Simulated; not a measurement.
## Single-point calculation of C₃H₅ClFIn (charge +4)

- system: C₃H₅ClFIn, charge +4
- method: RKS revPBE-d3bjatm/STO-3G

Some settings of this run were made unusual or wrong on purpose. The geometry comes from this level: PBE0-D4/def2-TZVP.

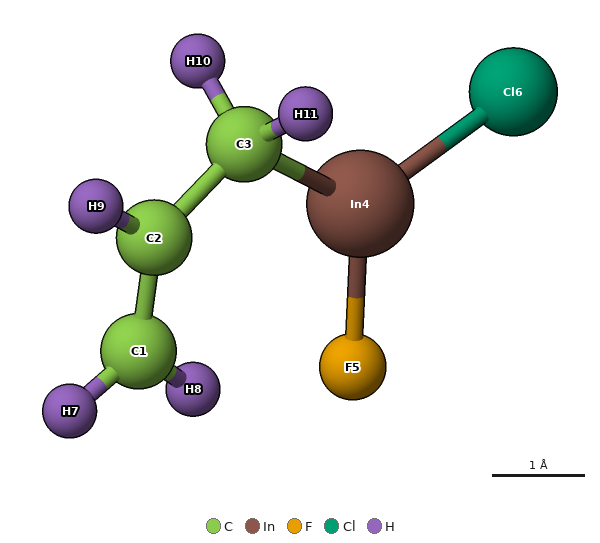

*The structure (ball-and-stick view, seen at a tilt; atoms are numbered from 1 in the order of the input). Sticks mark near contacts.*

Bond lengths as drawn: Cl–In 2.32 Å, C–C 1.33 to 1.49 Å, C–H 1.08 to 1.09 Å, C–In 2.14 Å and F–In 1.95 Å.

## Input
```yaml
crystal:
  periodic: [false, false, false]
  atoms:
    - {symbol: C, position_ang: [-1.292474, 0.147391, -1.140779]}
    - {symbol: C, position_ang: [-0.545424, -0.884571, -0.775677]}
    - {symbol: C, position_ang: [0.552969, -0.894802, 0.233396]}
    - {symbol: In, position_ang: [0.946978, 0.987713, 1.168320]}
    - {symbol: F, position_ang: [-0.031626, 2.630199, 0.780858]}
    - {symbol: Cl, position_ang: [2.554643, 1.454338, 2.772222]}
    - {symbol: H, position_ang: [-2.067202, 0.032461, -1.889709]}
    - {symbol: H, position_ang: [-1.168178, 1.141471, -0.716278]}
    - {symbol: H, position_ang: [-0.730881, -1.849735, -1.247880]}
    - {symbol: H, position_ang: [0.346169, -1.600899, 1.044182]}
    - {symbol: H, position_ang: [1.500427, -1.220564, -0.207954]}
basis:
  gaussian: {orbitals: STO-3G}
total_charge: 4
hamiltonian: {xc: {name: revPBE}, dispersion: d3bjatm}
```

Run on 2 CPU threads, shared host.

Launched with:
```bash
dft run in.yaml --threads 2 --pin off --events-out ev --progress --plain --max-ram 32768MiB --backend cpu
```

## The program's output
```
Functional definition: revPBE
  name "revPBE"
  cite "Zhang & Yang, Phys. Rev. Lett. 80, 890 (1998) doi:10.1103/PhysRevLett.80.890"
  cite "Perdew, Burke & Ernzerhof, Phys. Rev. Lett. 77, 3865 (1996) doi:10.1103/PhysRevLett.77.3865"
  parameter kappa = 1.245
  parameter beta = 0.06672455060314922
  exchange = pbe_x(kappa = kappa, mu = beta*pi^2/3)
  correlation = pbe_c(beta = beta)
815 factors; integrals over basis functions are off by at most 1.1e-4 eV
mean field evaluation 1: about -172527.5354 eV, gradient 3.3e2 eV
mean field evaluation 2: about -172305.8725 eV, gradient 1.8e2 eV
mean field evaluation 4: about -172687.1876 eV, gradient 1.2e2 eV
mean field evaluation 8: about -172705.5562 eV, gradient 1.2e2 eV
mean field evaluation 16: about -172833.3800 eV, gradient 9.4e0 eV
mean field evaluation 32: about -172815.7976 eV, gradient 5.2e1 eV
mean field evaluation 64: about -172830.5312 eV, gradient 8.9e0 eV
mean field evaluation 96: about -172833.4233 eV, gradient 5.9e0 eV
mean field -172833.93129121 eV, -6351.5298239057 hartree, gradient 1.5e-5 eV, S^2 0.000000; 6 other end points of the search recorded, 0 dependent functions left out
reference -172833.93132602 eV, -6351.5298251848 hartree; 47, 47 occupied and 14, 14 virtual orbitals, 815 factors
Total energy: -172834.53818794 eV, -6351.5521269492 hartree
```

## Outcome

```json
{"quantity": "outcome", "value": "converged"}
{"quantity": "total energy", "value": "−172834.5382 eV"}
{"quantity": "mean-field energy", "value": "−172833.9313 eV"}
{"quantity": "dispersion energy", "value": "−0.6069 eV"}
{"quantity": "SCF solution under orbital rotations", "value": "stable"}
{"quantity": "wall time", "value": "6.5 s (CPU time 12 s)"}
{"quantity": "peak memory", "value": "0.12 GiB"}
```

A setting was made wrong on purpose: charge. The run converged all the same; its numbers are those of the faulty input and shouldn't be used.

Hardware used: 2 threads of AMD EPYC 7R13. The machine was shared, and the program was a development build.
